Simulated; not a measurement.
# SrV: from a guess to a relaxed structure, part 2 of 3

Where does this trial cell of SrV go when cell and atoms are let free?

DFT PBE, scalar-relativistic, plane waves, PAW. Earlier steps stand in the parts before.

**4. Final relaxation**

The end of the coarse run is made exact in the group found at a tolerance of 0.06 Å and reduced to its primitive cell.

Contents of input.yaml:

```yaml
crystal:
  lattice:
    - [0.0, 3.3220385995, 3.3220385995]
    - [3.3220385995, 0.0, 3.3220385995]
    - [3.3220385995, 3.3220385995, 0.0]
  atoms:
    - { symbol: Sr, position: [0.0, 0.0, 0.0], spin: 0.21 }
    - { symbol: V, position: [0.5, 0.5, 0.5], spin: 3.78 }
basis:
  ecutwfc: 420
kpoints:
  mp_grid: { grid: [14, 14, 14] }
hamiltonian:
  xc: pbe
scf:
  occupations: { method: gaussian, width: 0.1 }
output:
  forces: true
  stress: true
  eigenvalues: true
  populations: true
  write_density: true
  write_potential: true
  elf: true
  volumetric_format: npy
magnetization:
  spin_polarized: true
relax:
  adjacent_minimum: "off"
  f_tol: 0.01
  max_steps: 80
  cell: { stress_tol: 0.05 }
```

Launch:

```
dft run input.yaml --threads 1 --pin off --max-ram 2048MiB --backend cpu --events-out ev --progress --plain --runs-dir out
```

Standard output:

```text
Warning: where an SCF of this run starts from atoms to list the orders of its open shells, V (site 1, from 0) starts with 3.00 μB on its 3d shell, in the place of the 3.78 μB that the deck gives it: its open shells can hold no more by Hund's first rule. To start from spheres of the given moment, type scf.initial_density.shell_occupations: []
Warning: RAYON_NUM_THREADS=1 ignored (pool sized by the plan → 1); use --threads N
Engine: dft, aarch64-unknown-linux-gnu
Pseudopotentials: kind: paw
Pseudopotential: Sr, paw, valence charge 10, recommended cutoff 420 eV (normal), Sr.paw
Pseudopotential: V, paw, valence charge 13, recommended cutoff 420 eV (normal), V.paw
Functional definition: PBE
  parameter kappa = 0.804
  parameter beta = 0.06672455060314922
  exchange = pbe_x(kappa = kappa, mu = beta*pi^2/3)
  correlation = pbe_c(beta = beta)
Crystal: 2 atoms, lattice volume = 73.324 Å³
Basis set: ecut = 420 eV, 1459 PW (Γ), exchange–correlation on 64×64×64 points (8 copies of the dense FFT grid, shifted against one another)
Bands: 18, of which v1, the nominal top of the filled ones, is band 12 counted from 1 (11 counted from 0)
Symmetry: 48 space group operations
Space group: Fm-3m (ITA 225), of the structure as read, at distance tolerance 4.2e-5 Å
Magnetic group: BNS 225.116 (UNI 1618), of the structure as read, at distance tolerance 4.2e-5 Å
k-points: 104 of 2744
Non-local potential: Sr, projectors of the file, l = 0: 3, l = 1: 2, l = 2: 2
Non-local potential: V, projectors of the file, l = 0: 3, l = 1: 2, l = 2: 3, l = 3: 1
PAW form: soft (Blöchl's): semilocal exchange-correlation on the pseudo side does not see the compensation charge
PAW one-centre angular grid: Sr, 110 points (default); XC on 64 Gauss nodes
PAW one-centre angular grid: V, 590 points (default); XC on 64 Gauss nodes
Initial density: superposition of atomic densities (chi_scale 0.1, normalization cell)
Starting moments: Σ|m| = 3.99 μB on 2 of 2 sites
Initial wavefunctions: pseudopotential atomic-orbital guess
Functional: x = pbe(κ = 0.804, μ = 0.2195149727645171), c = pbe(β = 0.06672455060314922)
iter 1 solved again at ethr=2.00e-3 eV; its pass at ethr=3.10e-3 eV (dr2=4.59e-1 eV) is discarded
SCF iter   1: F=—  HF=-6452.951032 eV  |F-HF|=—  |Δ(HF+E_count)|=         —  Δρ=2.17e-2 (↑2.17e-2 ↓7.62e-3)  dr2=4.48e-1  dr2_m=8.03e-2  M=3.660 μB ∫|m|=3.660 μB  β_m=0.30  ethr=2.00e-3  ⟨swp⟩=1.0  Hψ=26573  notcnv=0
Mixer restart at iter 1: flushing history
preconditioner: auto → Kerker (q_TF=auto, 2.249 Å⁻¹)  [metal: Δε(μ)=0.001 eV  Ē_g=2.945 eV  σ=0.100 eV  W_gap=0.01  n_scr=14 (ndim 8)  ℏωp=11.5 eV  f_vac=0.000  D(μ)=5.89/eV (n_scr^D=64)]
spin=Collinear: Kerker preconditioning applied to the charge; magnetization (m = ρ↑ − ρ↓) channel mixes plain (no charge-response kernel on spin).
SCF iter   2: F=—  HF=-6453.295151 eV  |F-HF|=—  |Δ(HF+E_count)|=   3.44e-1  Δρ=1.54e-2 (↑1.54e-2 ↓5.58e-3)  dr2=2.53e-1  dr2_m=4.35e-2  M=3.752 μB ∫|m|=3.752 μB  β_m=0.64  ethr=1.95e-3  ⟨swp⟩=2.0  Hψ=5448  notcnv=0
SCF iter   3: F=—  HF=-6453.706394 eV  |F-HF|=—  |Δ(HF+E_count)|=         —  Δρ=1.04e-2 (↑1.04e-2 ↓3.56e-3)  dr2=1.39e-1  dr2_m=2.66e-2  M=4.263 μB ∫|m|=4.263 μB  β_m=0.64  ethr=1.10e-3  ⟨swp⟩=2.8  Hψ=7236  notcnv=0
Mixer restart at iter 3: flushing history
SCF iter   4: F=—  HF=-6453.708954 eV  |F-HF|=—  |Δ(HF+E_count)|=   2.56e-3  Δρ=4.92e-3 (↑4.92e-3 ↓1.98e-3)  dr2=1.51e-2  dr2_m=3.82e-3  M=4.257 μB ∫|m|=4.257 μB  β_m=0.61  ethr=6.05e-4  ⟨swp⟩=2.4  Hψ=6030  notcnv=0
SCF iter   5: F=—  HF=-6453.708054 eV  |F-HF|=—  |Δ(HF+E_count)|=   9.00e-4  Δρ=1.87e-3 (↑1.87e-3 ↓1.25e-3)  dr2=9.00e-3  dr2_m=8.83e-4  M=4.326 μB ∫|m|=4.326 μB  β_m=0.74  ethr=6.56e-5  ⟨swp⟩=2.0  Hψ=7923  notcnv=0  defer=3
SCF iter   6: F=—  HF=-6453.709274 eV  |F-HF|=—  |Δ(HF+E_count)|=   1.22e-3  Δρ=1.58e-3 (↑1.58e-3 ↓5.53e-4)  dr2=1.65e-3  dr2_m=3.74e-4  M=4.350 μB ∫|m|=4.350 μB  β_m=0.86  ethr=3.91e-5  ⟨swp⟩=2.0  Hψ=4498  notcnv=0  defer=4
SCF iter   7: F=—  HF=-6453.710068 eV  |F-HF|=—  |Δ(HF+E_count)|=   7.94e-4  Δρ=3.44e-4 (↑3.44e-4 ↓2.86e-4)  dr2=2.26e-4  dr2_m=3.45e-5  M=4.386 μB ∫|m|=4.386 μB  β_m=0.93  ethr=7.17e-6  ⟨swp⟩=2.0  Hψ=5892  notcnv=0  defer=4
SCF iter   8: F=—  HF=-6453.710268 eV  |F-HF|=—  |Δ(HF+E_count)|=   2.00e-4  Δρ=1.61e-4 (↑1.61e-4 ↓1.39e-4)  dr2=5.11e-5  dr2_m=1.03e-5  M=4.407 μB ∫|m|=4.407 μB  β_m=0.96  ethr=9.84e-7  ⟨swp⟩=2.4  Hψ=4907  notcnv=0  defer=4
SCF iter   9: F=—  HF=-6453.710315 eV  |F-HF|=—  |Δ(HF+E_count)|=   4.73e-5  Δρ=4.70e-5 (↑4.70e-5 ↓2.23e-5)  dr2=2.26e-6  dr2_m=3.66e-7  M=4.420 μB ∫|m|=4.420 μB  β_m=0.98  ethr=2.22e-7  ⟨swp⟩=2.2  Hψ=4750  notcnv=0  defer=4
SCF iter  10: F=—  HF=-6453.710318 eV  |F-HF|=—  |Δ(HF+E_count)|=   3.05e-6  Δρ=1.81e-5 (↑1.81e-5 ↓7.75e-6)  dr2=3.61e-7  dr2_m=9.12e-8  M=4.424 μB ∫|m|=4.424 μB  β_m=0.99  ethr=9.81e-9  ⟨swp⟩=2.5  Hψ=6154  notcnv=0  defer=4
SCF iter  11: F=—  HF=-6453.710318 eV  |F-HF|=—  |Δ(HF+E_count)|=   1.35e-7  Δρ=8.51e-6 (↑8.51e-6 ↓2.40e-6)  dr2=7.64e-8  dr2_m=1.67e-8  M=4.424 μB ∫|m|=4.424 μB  β_m=1.00  ethr=1.57e-9  ⟨swp⟩=2.0  Hψ=4515  notcnv=0  defer=4
SCF iter  12: F=-6453.710318 eV  HF=-6453.710318 eV  |F-HF|=9.89e-10  |Δ(HF+E_count)|=   6.43e-9  Δρ=1.03e-6 (↑1.03e-6 ↓1.79e-7)  dr2=1.35e-9  dr2_m=1.87e-10  M=4.424 μB ∫|m|=4.424 μB  ethr=3.32e-10  ⟨swp⟩=7.2  Hψ=22062  notcnv=0
SCF 1 converged in 12 iterations: F = -6453.710318 eV  dr2 = 1.35e-9
relax step   1: F+E_penalty+E_count = -6453.71031837 eV  Δ(F+E_penalty+E_count) = +0.000e0 eV  max|allowed force component| = 2.814e-28 eV/Å  Δτ_max = 0.0000 Å  P = +0.354 GPa  Ω = 73.324 Å³  (12 SCF iters, dr2 threshold 1.00e-7 eV, accepted)
Crystal: 2 atoms, lattice volume = 74.125 Å³
Initial density: handed on by an earlier stage of this run
Starting moments: Σ|m| = 3.99 μB on 2 of 2 sites; this step starts from the density that it was given
Initial wavefunctions: those handed on with the density
iter 1 solved again at ethr=6.47e-8 eV; its pass at ethr=3.10e-3 eV (dr2=1.49e-5 eV) is discarded
SCF iter   1: F=—  HF=-6453.711504 eV  |F-HF|=—  |Δ(HF+E_count)|=         —  Δρ=6.23e-4 (↑6.23e-4 ↓5.07e-4)  dr2=1.87e-5  dr2_m=2.12e-4  M=4.448 μB ∫|m|=4.448 μB  β_m=0.65  ethr=6.47e-8  ⟨swp⟩=3.1  Hψ=25234  notcnv=0
preconditioner: auto → none  [metal: Δε(μ)=0.005 eV  Ē_g=3.218 eV  σ=0.100 eV  W_gap=0.03  n_scr=8 (ndim 8)  ℏωp=11.4 eV  f_vac=0.000  D(μ)=5.25/eV (n_scr^D=58)]
SCF iter   2: F=—  HF=-6453.711576 eV  |F-HF|=—  |Δ(HF+E_count)|=   7.23e-5  Δρ=2.11e-4 (↑1.85e-4 ↓2.11e-4)  dr2=5.02e-6  dr2_m=2.50e-5  M=4.451 μB ∫|m|=4.451 μB  β_m=0.61  ethr=6.47e-8  ⟨swp⟩=2.0  Hψ=6100  notcnv=0
SCF iter   3: F=—  HF=-6453.711612 eV  |F-HF|=—  |Δ(HF+E_count)|=   3.60e-5  Δρ=1.47e-4 (↑1.47e-4 ↓5.79e-5)  dr2=1.02e-5  dr2_m=6.15e-6  M=4.455 μB ∫|m|=4.455 μB  β_m=0.51  ethr=2.18e-8  ⟨swp⟩=2.0  Hψ=6233  notcnv=0
SCF iter   4: F=—  HF=-6453.711613 eV  |F-HF|=—  |Δ(HF+E_count)|=   6.81e-7  Δρ=2.85e-5 (↑2.72e-5 ↓2.85e-5)  dr2=2.04e-7  dr2_m=4.81e-7  M=4.456 μB ∫|m|=4.456 μB  β_m=0.76  ethr=2.18e-8  ⟨swp⟩=2.0  Hψ=6206  notcnv=0
SCF iter   5: F=—  HF=-6453.711620 eV  |F-HF|=—  |Δ(HF+E_count)|=   7.30e-6  Δρ=9.27e-6 (↑9.27e-6 ↓8.41e-6)  dr2=4.88e-8  dr2_m=4.27e-8  M=4.460 μB ∫|m|=4.460 μB  β_m=0.88  ethr=8.88e-10  ⟨swp⟩=3.0  Hψ=6687  notcnv=0
SCF iter   6: F=-6453.711621 eV  HF=-6453.711621 eV  |F-HF|=1.60e-7  |Δ(HF+E_count)|=   6.96e-7  Δρ=1.31e-5 (↑1.31e-5 ↓7.15e-7)  dr2=1.96e-7  dr2_m=2.88e-8  M=4.461 μB ∫|m|=4.461 μB  ethr=2.12e-10  ⟨swp⟩=7.0  Hψ=22149  notcnv=0
SCF 2 converged in 6 iterations: F = -6453.711621 eV  dr2 = 1.96e-7
relax step   2: F+E_penalty+E_count = -6453.71162077 eV  Δ(F+E_penalty+E_count) = -1.302e-3 eV  max|allowed force component| = 7.350e-29 eV/Å  Δτ_max = 0.0000 Å  P = +0.193 GPa  Ω = 74.125 Å³  energy of the carried Pulay correction = -6.689e-5 eV  (6 SCF iters, dr2 threshold 2.00e-7 eV, accepted)
Crystal: 2 atoms, lattice volume = 75.105 Å³
iter 1 solved again at ethr=9.92e-8 eV; its pass at ethr=3.10e-3 eV (dr2=2.28e-5 eV) is discarded
SCF iter   1: F=—  HF=-6453.711963 eV  |F-HF|=—  |Δ(HF+E_count)|=         —  Δρ=7.05e-4 (↑7.05e-4 ↓5.86e-4)  dr2=2.20e-5  dr2_m=2.80e-4  M=4.488 μB ∫|m|=4.488 μB  β_m=0.65  ethr=9.92e-8  ⟨swp⟩=3.2  Hψ=25373  notcnv=0
preconditioner: auto → none  [metal: Δε(μ)=0.004 eV  Ē_g=3.202 eV  σ=0.100 eV  W_gap=0.02  n_scr=8 (ndim 8)  ℏωp=11.3 eV  f_vac=0.000  D(μ)=5.17/eV (n_scr^D=58)]
SCF iter   2: F=—  HF=-6453.712068 eV  |F-HF|=—  |Δ(HF+E_count)|=   1.04e-4  Δρ=2.38e-4 (↑2.18e-4 ↓2.38e-4)  dr2=5.00e-6  dr2_m=3.40e-5  M=4.491 μB ∫|m|=4.491 μB  β_m=0.62  ethr=9.55e-8  ⟨swp⟩=2.0  Hψ=5998  notcnv=0
SCF iter   3: F=—  HF=-6453.712116 eV  |F-HF|=—  |Δ(HF+E_count)|=   4.82e-5  Δρ=1.41e-4 (↑1.41e-4 ↓5.45e-5)  dr2=1.03e-5  dr2_m=5.47e-6  M=4.495 μB ∫|m|=4.495 μB  β_m=0.52  ethr=2.17e-8  ⟨swp⟩=2.0  Hψ=6239  notcnv=0
SCF iter   4: F=—  HF=-6453.712116 eV  |F-HF|=—  |Δ(HF+E_count)|=   1.39e-7  Δρ=2.91e-5 (↑2.80e-5 ↓2.91e-5)  dr2=2.80e-7  dr2_m=5.04e-7  M=4.496 μB ∫|m|=4.496 μB  β_m=0.76  ethr=2.17e-8  ⟨swp⟩=2.0  Hψ=6207  notcnv=0
SCF iter   5: F=—  HF=-6453.712124 eV  |F-HF|=—  |Δ(HF+E_count)|=   8.62e-6  Δρ=1.02e-5 (↑1.02e-5 ↓9.17e-6)  dr2=6.50e-8  dr2_m=5.12e-8  M=4.500 μB ∫|m|=4.500 μB  β_m=0.88  ethr=1.22e-9  ⟨swp⟩=2.9  Hψ=6498  notcnv=0
SCF iter   6: F=—  HF=-6453.712125 eV  |F-HF|=—  |Δ(HF+E_count)|=   1.01e-6  Δρ=2.31e-6 (↑2.31e-6 ↓1.70e-6)  dr2=2.81e-9  dr2_m=2.04e-9  M=4.501 μB ∫|m|=4.501 μB  β_m=0.94  ethr=2.83e-10  ⟨swp⟩=2.5  Hψ=6294  notcnv=0
SCF iter   7: F=-6453.712125 eV  HF=-6453.712125 eV  |F-HF|=4.88e-9  |Δ(HF+E_count)|=   3.18e-8  Δρ=2.44e-6 (↑2.44e-6 ↓4.34e-7)  dr2=6.05e-9  dr2_m=1.12e-9  M=4.501 μB ∫|m|=4.501 μB  ethr=1.22e-11  ⟨swp⟩=5.8  Hψ=20185  notcnv=0
SCF 3 converged in 7 iterations: F = -6453.712125 eV  dr2 = 6.05e-9
relax step   3: F+E_penalty+E_count = -6453.71212535 eV  Δ(F+E_penalty+E_count) = -5.046e-4 eV  max|allowed force component| = 5.078e-29 eV/Å  Δτ_max = 0.0000 Å  P = -0.003 GPa  Ω = 75.105 Å³  energy of the carried Pulay correction = -1.478e-4 eV  (7 SCF iters, dr2 threshold 9.30e-8 eV, accepted)
Initial wavefunctions: pseudopotential atomic-orbital guess (no wavefunctions were taken with the density)
iter 1 solved again at ethr=1.66e-7 eV; its pass at ethr=3.10e-3 eV (dr2=3.81e-5 eV) is discarded
SCF iter   1: F=—  HF=-6453.712245 eV  |F-HF|=—  |Δ(HF+E_count)|=         —  Δρ=3.59e-5 (↑3.59e-5 ↓2.33e-5)  dr2=9.93e-8  dr2_m=7.92e-8  M=4.501 μB ∫|m|=4.501 μB  β_m=0.65  ethr=1.66e-7  ⟨swp⟩=4.2  Hψ=34724  notcnv=0
preconditioner: auto → none  [metal: Δε(μ)=0.006 eV  Ē_g=3.205 eV  σ=0.100 eV  W_gap=0.03  n_scr=8 (ndim 8)  ℏωp=11.3 eV  f_vac=0.000  D(μ)=5.12/eV (n_scr^D=58)]
SCF iter   2: F=—  HF=-6453.712267 eV  |F-HF|=—  |Δ(HF+E_count)|=   2.29e-5  Δρ=1.36e-5 (↑1.36e-5 ↓7.97e-6)  dr2=3.17e-8  dr2_m=1.55e-8  M=4.501 μB ∫|m|=4.501 μB  β_m=0.58  ethr=4.32e-10  ⟨swp⟩=2.2  Hψ=6292  notcnv=0
SCF iter   3: F=—  HF=-6453.712270 eV  |F-HF|=—  |Δ(HF+E_count)|=   2.57e-6  Δρ=6.09e-6 (↑6.09e-6 ↓3.65e-6)  dr2=1.16e-8  dr2_m=2.71e-9  M=4.501 μB ∫|m|=4.501 μB  β_m=0.54  ethr=1.38e-10  ⟨swp⟩=2.0  Hψ=6100  notcnv=0
SCF iter   4: F=—  HF=-6453.712271 eV  |F-HF|=—  |Δ(HF+E_count)|=   5.75e-7  Δρ=5.77e-7 (↑5.77e-7 ↓2.62e-7)  dr2=1.09e-10  dr2_m=8.52e-11  M=4.501 μB ∫|m|=4.501 μB  β_m=0.56  ethr=5.04e-11  ⟨swp⟩=2.0  Hψ=5973  notcnv=0
SCF iter   5: F=—  HF=-6453.712270 eV  |F-HF|=—  |Δ(HF+E_count)|=   3.56e-8  Δρ=2.18e-7 (↑2.18e-7 ↓1.57e-7)  dr2=4.03e-12  dr2_m=2.27e-11  M=4.501 μB ∫|m|=4.501 μB  β_m=0.78  ethr=1.00e-12  ⟨swp⟩=2.0  Hψ=5680  notcnv=0
SCF iter   6: F=—  HF=-6453.712270 eV  |F-HF|=—  |Δ(HF+E_count)|=  1.26e-10  Δρ=1.66e-7 (↑1.66e-7 ↓6.93e-8)  dr2=1.78e-11  dr2_m=8.24e-12  M=4.501 μB ∫|m|=4.501 μB  β_m=0.89  ethr=1.00e-12  ⟨swp⟩=1.5  Hψ=3881  notcnv=0
SCF iter   7: F=—  HF=-6453.712270 eV  |F-HF|=—  |Δ(HF+E_count)|=  5.09e-11  Δρ=4.66e-8 (↑4.66e-8 ↓2.07e-8)  dr2=1.47e-12  dr2_m=6.69e-13  M=4.501 μB ∫|m|=4.501 μB  β_m=0.95  ethr=1.00e-12  ⟨swp⟩=2.0  Hψ=4385  notcnv=0
SCF iter   8: F=-6453.712270 eV  HF=-6453.712270 eV  |F-HF|=0.00e0  |Δ(HF+E_count)|=  7.28e-12  Δρ=3.80e-9 (↑3.80e-9 ↓3.14e-9)  dr2=7.04e-15  dr2_m=5.26e-15  M=4.501 μB ∫|m|=4.501 μB  ethr=1.00e-12  ⟨swp⟩=4.8  Hψ=14394  notcnv=0
SCF 4 converged in 8 iterations: F = -6453.712270 eV  dr2 = 7.04e-15
relax step   4: F+E_penalty+E_count = -6453.71227048 eV  Δ(F+E_penalty+E_count) = -1.451e-4 eV  max|allowed force component| = 2.998e-29 eV/Å  Δτ_max = 0.0000 Å  P = -0.003 GPa  Ω = 75.105 Å³  stress off target by 3.03e-3 GPa  SCF on the basis re-selected at this cell (its energy is not comparable with the rows above)  (8 SCF iters)
basis re-selected at this cell: Δ(F+E_penalty+E_count) = -1.451e-4 eV, ΔP = -0.000 GPa vs the last step (what re-selecting the basis moved, of the pressure what is left beyond the Pulay correction that the steps carried, after the strain that the cell walked since its last selection, with what the two solves' SCF thresholds leave and, on support functions, any second-order correction that the steps lacked; it is no measure of the basis error at this ecutwfc). This SCF's stress stands 3.03e-3 GPa from its target on what of the cell is left free (relax.cell.stress_tol is 5.00e-2 GPa) and its largest allowed force component is 3.00e-29 eV/Å (relax.f_tol is 1.00e-2 eV/Å): within both
SCF converged after 8 iterations
Magnetization: 4.5014 μB (13.7507 up, 9.2493 down)
Absolute magnetization: 4.5014 μB (∫|ρ↑−ρ↓|, with the PAW one-centre terms)
Spin contamination: 0.0281 ħ² per cell (⟨S²⟩ above its minimum at these occupations)
Per-site moments (μB) at R_I (Å): [(0.20325033192037742, 1.3813514502292428), (3.4783876806541665, 1.3813514502292428)]
Free energy (F): -6453.712270 eV
Harris-Foulkes:  -6453.712270 eV  (|F-HF|=0.00e0)
Internal energy: -6453.686687 eV  (E = F + TS)
E sigma→0 (E₀):  -6453.699479 eV
Entropy (-TS):   -0.025583 eV (-12.792 meV/atom)
Fermi energy:    6.099836 eV
--- Per-component energies (eV) ---
  E_band       = -391.068827
  E_kinetic    = 576.015512
  E_local      = -2342.106646  (includes V_loc(G=0)·N_el)
  E_nonlocal   = 166.636943
  E_hartree    = 888.054359
  E_xc         = -298.634239
  E_vxc        = -320.557288  (∫ρ·V_xc dr)
  E_paw        = -3813.233383  (= ΣΔE_a)
  E_vpaw       = -247.166339  (= ΣTr[D̂ρ^β])
  E_aug_tail   = 0.000270  (compensation charges beyond the density's cutoff)
  E_ewald      = -1630.419504
  E_smearing   = -0.025583  (= −TS)
  E_closure    = -0.000000  (closes the sum)
  Σ components = -6453.712270   (vs F -6453.712270, Δ=0.00e0)
--- Forces (eV/Å), atoms counted from 1 ---
  atom   1  Sr    -0.00000000    -0.00000000     0.00000000
  atom   2  V      0.00000000    -0.00000000    -0.00000000
  max |Σ_I F_I| component: 5.78e-29 eV/Å
--- Stress (GPa, compression-positive) ---
       -0.003026       0.000000       0.000000
        0.000000      -0.003026      -0.000000
        0.000000      -0.000000      -0.003026
  P = ⅓ Tr σ = -0.0030 GPa (-0.030 kbar)
--- Band table (eV; the first three rows and the last of 208) ---
  k-point 0 ↑: bands = ["-58.4069", "-32.3244", "-32.3244", "-32.3244", "-29.5549", "-11.5648", "-11.5648", "-11.5648", "1.6888", "5.2139", "5.2139", "5.3965", "5.3965", "5.3965", "9.7202", "9.7202", "9.7202", "10.8612"]
  k-point 1 ↑: bands = ["-58.4069", "-32.3245", "-32.3244", "-32.3244", "-29.5547", "-11.5691", "-11.5656", "-11.5656", "1.7534", "5.2321", "5.2321", "5.3855", "5.4192", "5.4192", "9.4627", "9.6640", "9.6640", "10.4275"]
  k-point 2 ↑: bands = ["-58.4069", "-32.3248", "-32.3244", "-32.3244", "-29.5540", "-11.5813", "-11.5678", "-11.5678", "1.9445", "5.2852", "5.2852", "5.3546", "5.4850", "5.4850", "8.8704", "9.3613", "9.3613", "10.1444"]
  k-point 103 ↓: bands = ["-55.4191", "-29.4650", "-29.3576", "-29.3574", "-29.3467", "-11.5047", "-11.4954", "-11.4837", "5.9681", "6.3110", "6.4348", "7.1145", "8.3347", "8.6458", "8.7712", "8.9802", "9.1660", "11.0824"]
--- Relaxed structure (3 steps of the walk, 3 accepted, 1 SCFs on fresh bases) ---
  F+E_penalty+E_count = -6453.71227048 eV   max|allowed force component| = 2.998e-29 eV/Å   (the final SCF, on the basis selected at the relaxed cell)
  cell:  # Å, volume = 75.1053 Å³
    - [-7.643058049343389e-35, 3.3487307884345276, 3.3487307884345276]
    - [3.3487307884345276, 7.547519823726592e-34, 3.3487307884345276]
    - [3.3487307884345276, 3.3487307884345276, -2.897992843709367e-34]
  atoms:
    - { symbol: Sr, position: [-1.2077987451555378e-35, 1.6909182431783834e-35, -4.83119497432299e-36] }
    - { symbol: V, position: [0.5, 0.5, 0.5] }
--- Löwdin populations: 2 sites ---
  site symbol       q [e]    m [muB]
     0     Sr      9.0421     0.0134
     1      V     13.3089     4.0741
  spilling = 0.028216 (of n_electrons = 23.000000)
```

It took 80 s on 1 thread of Arm Neoverse V1, shared host; peak memory 0.51 GiB.

Step by step:

```
step  energy from step 1 (eV/cell)  largest force component (eV/Å)  pressure (GPa)  volume (Å³)
   1                        0.0000                          0.0000            0.35        73.32
   2                       -0.0013                          0.0000            0.19        74.12
   3                       -0.0018                          0.0000            0.00        75.11
   4                       -0.0020                          0.0000            0.00        75.11
```

Step 1 is the start. Step 4 repeats the geometry before it on a plane-wave basis chosen anew for that cell, so its energy need not be comparable with the rows above.

Lengths and angles in the start's conventional setting:

|  | before | after | change |
| --- | --- | --- | --- |
| a (Å) | 6.644 | 6.697 | +0.8 % |
| b (Å) | 6.644 | 6.697 | +0.8 % |
| c (Å) | 6.644 | 6.697 | +0.8 % |
| volume (Å³/atom) | 36.66 | 37.55 | +2.4 % |
| shortest distance (Å) | 3.322 | 3.349 | +0.8 % |
| space group (0.01 Å) | Fm-3m | Fm-3m | same |

Forces and stress were held to the start's 48 operations: a distortion of lower symmetry was not tested.

Per atom:

```
atom  moment in the atom's sphere (μB)  Löwdin electrons
 Sr1                              0.20              9.04
  V2                              3.48             13.31
```

The Löwdin counts miss 0.65 of the 23 electrons, which the atomic orbitals do not span, so they are no charges.

The maps below are laid out on this run's own conventional cell (a, b, c = 6.697, 6.697, 6.697 Å).

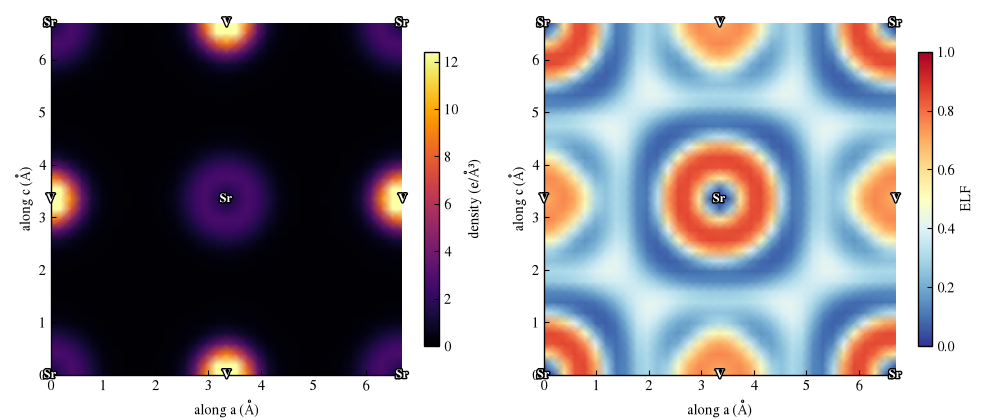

Density (left) and ELF (right) in a lattice plane of the grid's cell (edges 6.70 and 6.70 Å, at 0.000 of the third edge), which holds Sr and V. Only atoms in the plane are labelled; the density scale stops at 12.41 e/Å³. Both are smooth fields of the valence electrons: close to the nuclei they are not physical.

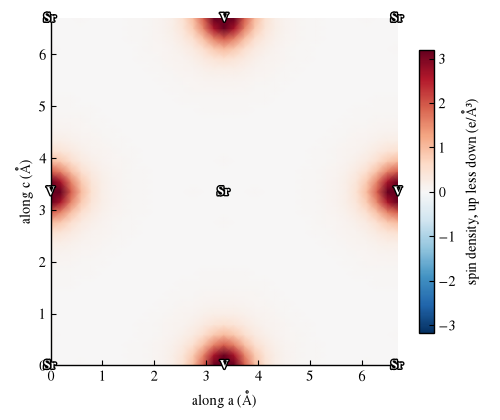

Spin density in a lattice plane of the grid's cell (edges 6.70 and 6.70 Å, at 0.000 of the third edge), which holds Sr and V.

(Part 2 of 3 ends here.)
